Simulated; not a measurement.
# Magnons of CrIr₃

CrIr₃, cubic, space group Pm3̄m (No. 221), a = 3.814 Å. Magnons computed with PBE, from exchange couplings between the atomic moments.

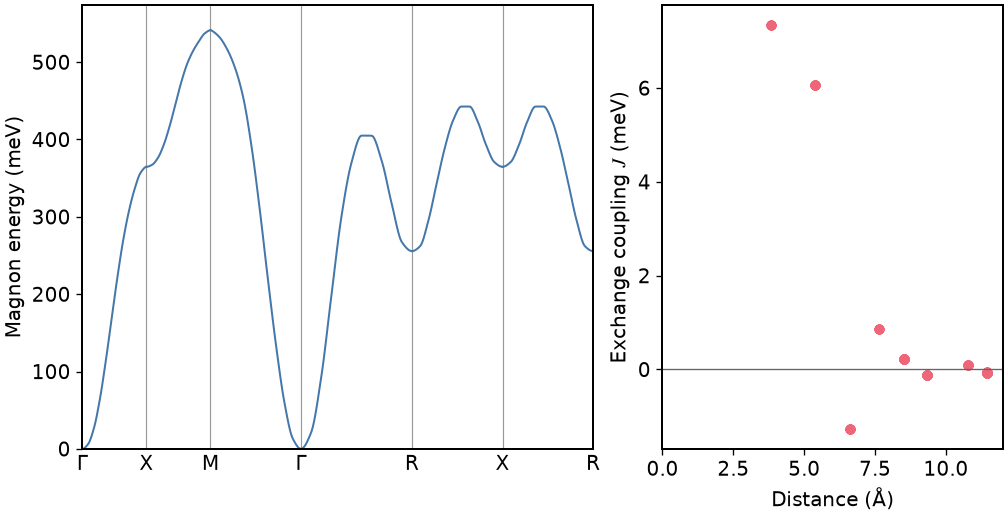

The order computed is ferromagnetic, with moments of 1.70 μB on Cr. Of the magnetic orders that were compared for this material it has the lowest energy; the real crystal may still order differently. The one branch reaches up to 541.4 meV, at M. From Γ towards X the energy starts as the square of the wavevector, as it should in a ferromagnet. The right-hand panel shows the strongest couplings. The largest, 7.3 meV between Cr atoms 3.81 Å apart, favours parallel moments. Energies are minus the sum of J e·e′ over all pairs, each counted twice, with unit vectors e. Spin–orbit coupling, which would open a small gap at Γ, and the damping by electron–hole excitations are left out. In a metal that damping can wash out the upper part of the spectrum.

The structure is taken as given: this run doesn't tell whether it is the form that the compound takes at room conditions.

Measured cost: 13 min on 2 threads of Arm Neoverse V2, shared host (SCF, exchange couplings and bands, from a saved state, PBE, spin-polarised, CrIr3, 4 atoms, k-mesh 10×10×10, cutoff 420 eV). The earlier runs whose files it reads are not counted.
